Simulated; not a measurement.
# CH₃+ (triplet): correlated methods under varied settings at scale of all distances = 0.893

What do other methods and options give for CH₃+ (triplet) at this geometry, and how long do they take?

Computed with an electronic-structure code, Gaussian basis. Level: the settings change from run to run.

11 further runs of the same task are left out: 9 that didn't finish, 2 set aside as unsound or not needed. Runs told in other sessions of the task aren't counted.

### Step 1. The system

The geometry derives from a PBE0/def2-TZVP stationary point (not a proven minimum). All distances are scaled together.

4 atoms, charge 1, spin multiplicity 3.

Atoms are counted from 1 here; the program's logs count them from 0.

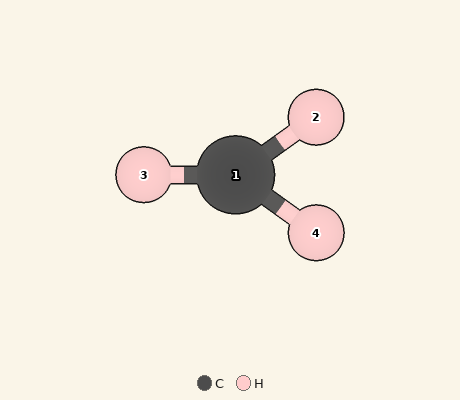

The geometry (carbon dark grey, hydrogen pink); atoms are numbered from 1 in the order of the file.

Coordinates:

```xyz
4
charge 1, multiplicity 3
C     0.0000    0.0000    0.0489
H     0.0000    0.6103   -0.7995
H     0.0000    0.0000    1.0160
H     0.0000   -0.6103   -0.7995
```

### Step 2. CASCI(4,5)/6-31G*

in.yaml reads:

```yaml
crystal:
  periodic: [false, false, false]
  atoms:
    - {symbol: C, position_ang: [0.000000, 0.000000, 0.048922]}
    - {symbol: H, position_ang: [0.000000, 0.610329, -0.799459]}
    - {symbol: H, position_ang: [0.000000, 0.000000, 1.015962]}
    - {symbol: H, position_ang: [0.000000, -0.610329, -0.799459]}
basis:
  gaussian: {orbitals: "6-31G*", fitting: {mean_field: def2-universal-jkfit}, point_charges: [{charge: -1.00, position_ang: [4.120, -0.302, 0.364]}]}
total_charge: 1
magnetization: {spin_polarized: false, initial_magnetization: 2}
correlation: {active_space: {window: {electrons: 4, orbitals: 5}, fixed_orbitals: true, states: [{multiplicity: 3, weights: [0.5, 0.5, 1, 1]}, {multiplicity: 5, weights: [1]}], root: 2}}
```

The run is started by

```
$ dft run in.yaml --threads 1 --pin off --events-out ev --progress --plain --max-ram 2393MiB
```

What it wrote:

```text
Functional definition: HF
  name "HF"
  cite "Fock, Z. Phys. 61, 126 (1930) doi:10.1007/BF01340294"
  parent pbe
  exchange = exact_x
  correlation = 0
129 factors; integrals over basis functions are off by at most 7.9e-2 eV
mean field evaluation 1: about -1065.5653 eV, gradient 1.6e1 eV
mean field evaluation 2: about -1066.1820 eV, gradient 3.0e0 eV
mean field evaluation 4: about -1066.2174 eV, gradient 8.1e-2 eV
mean field -1066.21746283 eV, -39.1827690507 hartree, gradient 1.0e-6 eV, S^2 2.000000; 0 other end points of the search recorded, 0 dependent functions left out
reference -1066.21746283 eV, -39.1827690507 hartree; 5, 3 occupied and 16, 18 virtual orbitals, 129 factors
state -1066.26140783 eV, -39.1843839997 hartree
state -1060.18816157 eV, -38.9611963162 hartree
state -1056.03391947 eV, -38.8085307350 hartree
state -1055.46620905 eV, -38.7876677618 hartree
state -1049.33729086 eV, -38.5624341728 hartree
Total energy: -1056.03391947 eV, -38.8085307350 hartree
```

It took 0.09 s on 1 thread of Arm Neoverse V1, shared host.

From the report: 100 determinants; active occupations (of the averaged states) 1.38, 1.12, 0.99, 0.50, 0.01.

### Step 3. CASCI(4,5)/def2-SVP

in.yaml reads:

```yaml
crystal:
  periodic: [false, false, false]
  atoms:
    - {symbol: C, position_ang: [0.000000, 0.000000, 0.048922]}
    - {symbol: H, position_ang: [0.000000, 0.610329, -0.799459]}
    - {symbol: H, position_ang: [0.000000, 0.000000, 1.015962]}
    - {symbol: H, position_ang: [0.000000, -0.610329, -0.799459]}
basis:
  gaussian: {orbitals: def2-SVP}
total_charge: 1
magnetization: {spin_polarized: false, initial_magnetization: 2}
correlation: {active_space: {window: {electrons: 4, orbitals: 5}, fixed_orbitals: true}}
accuracy: high
scf: {lower_state_search: off}
```

Same command.

What it wrote:

```text
Functional definition: HF
  name "HF"
  cite "Fock, Z. Phys. 61, 126 (1930) doi:10.1007/BF01340294"
  parent pbe
  exchange = exact_x
  correlation = 0
these checks for a lower state are left out or cut short: stability, starts, cluster_reference, orbital_swaps, neighbouring_geometries, increment
597 factors; integrals over basis functions are off by at most 3.1e-9 eV
mean field evaluation 1: about -1061.5082 eV, gradient 1.5e1 eV
mean field evaluation 2: about -1061.5093 eV, gradient 1.5e1 eV
mean field evaluation 4: about -1062.2016 eV, gradient 7.8e-1 eV
mean field evaluation 8: about -1062.2039 eV, gradient 7.8e-8 eV
mean field -1062.20385297 eV, -39.0352716091 hartree, gradient 9.4e-9 eV, S^2 2.000000; 0 other end points of the search recorded, 0 dependent functions left out
reference -1062.20385297 eV, -39.0352716091 hartree; 5, 3 occupied and 24, 26 virtual orbitals, 597 factors
state -1062.22677487 eV, -39.0361139732 hartree
Total energy: -1062.22677487 eV, -39.0361139732 hartree
Checks for a lower state left out: stability, starts, cluster_reference, orbital_swaps, neighbouring_geometries, increment
```

Wall time 0.19 s (1 thread of Arm Neoverse V1, shared host).

From the report: 24 determinants; active occupations 2.00, 1.00, 1.00, 0.00, 0.00.

### Step 4. CISD/cc-pVDZ

in.yaml: that of step 3 with these lines changed.

```diff
@@ -8,7 +8,7 @@
 basis:
-  gaussian: {orbitals: def2-SVP}
+  gaussian: {orbitals: cc-pVDZ}
 total_charge: 1
 magnetization: {spin_polarized: false, initial_magnetization: 2}
-correlation: {active_space: {window: {electrons: 4, orbitals: 5}, fixed_orbitals: true}}
-accuracy: high
+correlation: {active_space: {ras: {orbitals: [2, 2, 24], electrons: 6, max_holes: 2, max_particles: 2}, fixed_orbitals: true}}
 scf: {lower_state_search: off}
+output: {forces: true}
```

The command is unchanged.

What it wrote (excerpt; [...] marks lines left out):

```text
Functional definition: HF
  name "HF"
  cite "Fock, Z. Phys. 61, 126 (1930) doi:10.1007/BF01340294"
  parent pbe
[...]
260 factors; integrals over basis functions are off by at most 1.2e-3 eV
[...]
mean field -1063.11897495 eV, -39.0689017215 hartree, gradient 2.3e-6 eV, S^2 2.000000; 0 other end points of the search recorded, 0 dependent functions left out
reference -1063.11897495 eV, -39.0689017215 hartree; 5, 3 occupied and 24, 26 virtual orbitals, 260 factors
state -1066.34502128 eV, -39.1874567376 hartree
[...]
Total energy: -1066.34502128 eV, -39.1874567376 hartree
Atom 0 at     0.000000     0.000000     0.048922 Å, force    -0.000000    -0.000000     0.848151 eV/Å
Atom 1 at     0.000000     0.610329    -0.799459 Å, force     0.000000     2.706527    -3.807279 eV/Å
Atom 2 at     0.000000     0.000000     1.015962 Å, force    -0.000000    -0.000000     6.766408 eV/Å
Atom 3 at     0.000000    -0.610329    -0.799459 Å, force     0.000000    -2.706527    -3.807279 eV/Å
Dipole moment:    -0.000000    -0.000000    -0.278755 e Å
Checks for a lower state left out: starts, cluster_reference, orbital_swaps, neighbouring_geometries, increment
```

Run time: 0.73 s. Hardware: 1 thread of Arm Neoverse V1, shared host.

From the report: 5,994 determinants.

### Step 5. MP2 on ROHF/cc-pVDZ

in.yaml: that of step 4 with these lines changed.

```diff
@@ -11,4 +11,4 @@
 magnetization: {spin_polarized: false, initial_magnetization: 2}
-correlation: {active_space: {ras: {orbitals: [2, 2, 24], electrons: 6, max_holes: 2, max_particles: 2}, fixed_orbitals: true}}
-scf: {lower_state_search: off}
+correlation: {method: mp2, electrons: outside_noble_gas}
+accuracy: high
 output: {forces: true}
```

Launched as before.

What it wrote (excerpt; [...] marks lines left out):

```text
Functional definition: HF
  name "HF"
  cite "Fock, Z. Phys. 61, 126 (1930) doi:10.1007/BF01340294"
  parent pbe
[...]
584 factors; integrals over basis functions are off by at most 2.9e-9 eV
[...]
mean field -1063.11899140 eV, -39.0689023259 hartree, gradient 2.4e-8 eV, S^2 2.000000; 0 other end points of the search recorded, 0 dependent functions left out
[...]
1 core orbitals not correlated: weight in the atoms' cores, before any rotation towards them, 1.000 or more for the frozen orbitals, at most 0.000 for the correlated occupied ones
reference -1063.11899140 eV, -39.0689023259 hartree; 4, 2 occupied and 24, 26 virtual orbitals, 584 factors
second order -2.62499661 eV of doubles, -0.10568540 eV of singles
[...]
Total energy: -1065.84967341 eV, -39.1692530389 hartree
Atom 0 at     0.000000     0.000000     0.048922 Å, force    -0.000000     0.000000     0.889463 eV/Å
Atom 1 at     0.000000     0.610329    -0.799459 Å, force     0.000000     2.660363    -3.762334 eV/Å
Atom 2 at     0.000000     0.000000     1.015962 Å, force     0.000000    -0.000000     6.635206 eV/Å
Atom 3 at     0.000000    -0.610329    -0.799459 Å, force    -0.000000    -2.660363    -3.762334 eV/Å
Dipole moment:    -0.000000    -0.000000    -0.281453 e Å
```

It took 0.37 s on 1 thread of Arm Neoverse V1, shared host.

### Step 6. NEVPT4(SD)(2,8)/cc-pVDZ

in.yaml: that of step 5 with these lines changed.

```diff
@@ -11,4 +11,3 @@
 magnetization: {spin_polarized: false, initial_magnetization: 2}
-correlation: {method: mp2, electrons: outside_noble_gas}
+correlation: {method: fic_nevpt4_sd, electrons: outside_noble_gas, active_space: {window: {electrons: 2, orbitals: 8}}}
 accuracy: high
-output: {forces: true}
```

Launched as before.

What it wrote:

```text
Functional definition: HF
  name "HF"
  cite "Fock, Z. Phys. 61, 126 (1930) doi:10.1007/BF01340294"
  parent pbe
  exchange = exact_x
  correlation = 0
584 factors; integrals over basis functions are off by at most 2.9e-9 eV
mean field evaluation 1: about -1062.4235 eV, gradient 1.6e1 eV
mean field evaluation 2: about -1062.4236 eV, gradient 1.6e1 eV
mean field evaluation 4: about -1063.1166 eV, gradient 7.9e-1 eV
mean field evaluation 8: about -1063.1190 eV, gradient 1.6e-8 eV
mean field -1063.11899140 eV, -39.0689023259 hartree, gradient 2.4e-8 eV, S^2 2.000000; 0 other end points of the search recorded, 0 dependent functions left out
reference -1063.11899140 eV, -39.0689023259 hartree; 5, 3 occupied and 24, 26 virtual orbitals, 584 factors
state -1063.30958973 eV, -39.0759066856 hartree
state -1063.30958973 eV, -39.0759066856 hartree; corrected -1066.41977510 eV, -39.1902038897 hartree
Total energy: -1066.41977510 eV, -39.1902038897 hartree
```

It took 2.3 s on 1 thread of Arm Neoverse V1, shared host.

From the report: 20 determinants; active occupations 1.00, 1.00, 0.00, 0.00, 0.00, 0.00, 0.00, 0.00.

### Step 7. CCSDT(Q)/B/cc-pVDZ

in.yaml: that of step 6 with these lines changed.

```diff
@@ -10,4 +10,4 @@
 total_charge: 1
-magnetization: {spin_polarized: false, initial_magnetization: 2}
-correlation: {method: fic_nevpt4_sd, electrons: outside_noble_gas, active_space: {window: {electrons: 2, orbitals: 8}}}
-accuracy: high
+magnetization: {spin_polarized: true, initial_magnetization: 2}
+hamiltonian: {xc: {name: PBE0}}
+correlation: {method: ccsdt_q_b, electrons: outside_noble_gas}
```

The command is unchanged.

What it wrote (excerpt; [...] marks lines left out):

```text
Functional definition: PBE0
  name "PBE0"
  cite "Adamo & Barone, J. Chem. Phys. 110, 6158 (1999) doi:10.1063/1.478522"
  cite "Perdew, Burke & Ernzerhof, Phys. Rev. Lett. 77, 3865 (1996) doi:10.1103/PhysRevLett.77.3865"
  parent pbe
[...]
508 factors; integrals over basis functions are off by at most 2.1e-7 eV
[...]
mean field -1068.30904859 eV, -39.2596334099 hartree, gradient 2.0e-6 eV, S^2 2.006255; 0 other end points of the search recorded, 0 dependent functions left out
1 core orbitals not correlated: weight in the atoms' cores, before any rotation towards them, 1.000 or more for the frozen orbitals, at most 0.000 for the correlated occupied ones
reference -1063.23237159 eV, -39.0730689710 hartree; 4, 2 occupied and 24, 26 virtual orbitals, 508 factors
second order -2.59608587 eV of doubles, -0.03698221 eV of singles
cycle   1  -3.04157074 eV  change   -4.1e-1 eV  update   3.8e-2
[...]
cycle  12  -3.22213781 eV  change    3.8e-7 eV  update   2.0e-7
perturbative correction -0.00150027 eV, -0.0000551339 hartree
Total energy: -1066.45600967 eV, -39.1915354854 hartree
```

Run time: 3.1 s. Hardware: 1 thread of Arm Neoverse V1, shared host.

From the report: ⟨S²⟩ of the determinant 2.006 (pure triplet: 2.00); correlation -3.2236 eV; T1 0.006; largest double amplitude 0.04. The orbitals are Kohn-Sham ones, so correlation energy and T1 don't compare with those on Hartree-Fock orbitals.

### Step 8. All runs side by side

Where basis and cores are those of an earlier FCI/cc-pVDZ run (-1066.4684 eV), and the records show the same count of frozen orbitals and kind of state, the miss against it is given; a blank cell means that this couldn't be shown.

```tsv
level	correlated	functions	energy (eV)	from FCI (meV)	time
CASCI(4,5)/6-31G* (excited root 2 of an average, beside a point charge)		21	-1056.0339		0.09 s
CASCI(4,5)/def2-SVP		29	-1062.2268		0.19 s
CISD/cc-pVDZ	outside noble gas	29	-1066.3450	123.4	0.73 s
MP2 on ROHF/cc-pVDZ	outside noble gas	29	-1065.8497	618.7	0.37 s
NEVPT4(SD)(2,8)/cc-pVDZ	outside noble gas	29	-1066.4198	48.6	2.3 s
CCSDT(Q)/B/cc-pVDZ (on PBE0 orbitals)	outside noble gas	29	-1066.4560	12.4	3.1 s
```

### Step 9. Results

| quantity | value |
| --- | --- |
| runs | 6 |
| quickest | CASCI(4,5)/6-31G* (excited root 2 of an average, beside a point charge), 0.09 s |
| slowest | CCSDT(Q)/B/cc-pVDZ (on PBE0 orbitals), 3.1 s |

In words: Total energies in different bases, with other cores or another treatment of relativity can't be set against each other. CCSDT(Q)/B/cc-pVDZ (on PBE0 orbitals) took 35 times as long as CASCI(4,5)/6-31G* (excited root 2 of an average, beside a point charge); the jobs differ in more than the method. Among the correlated runs with a miss given, it spans +12 to +619 meV. Cores frozen from Kohn-Sham orbitals shift the total energy.
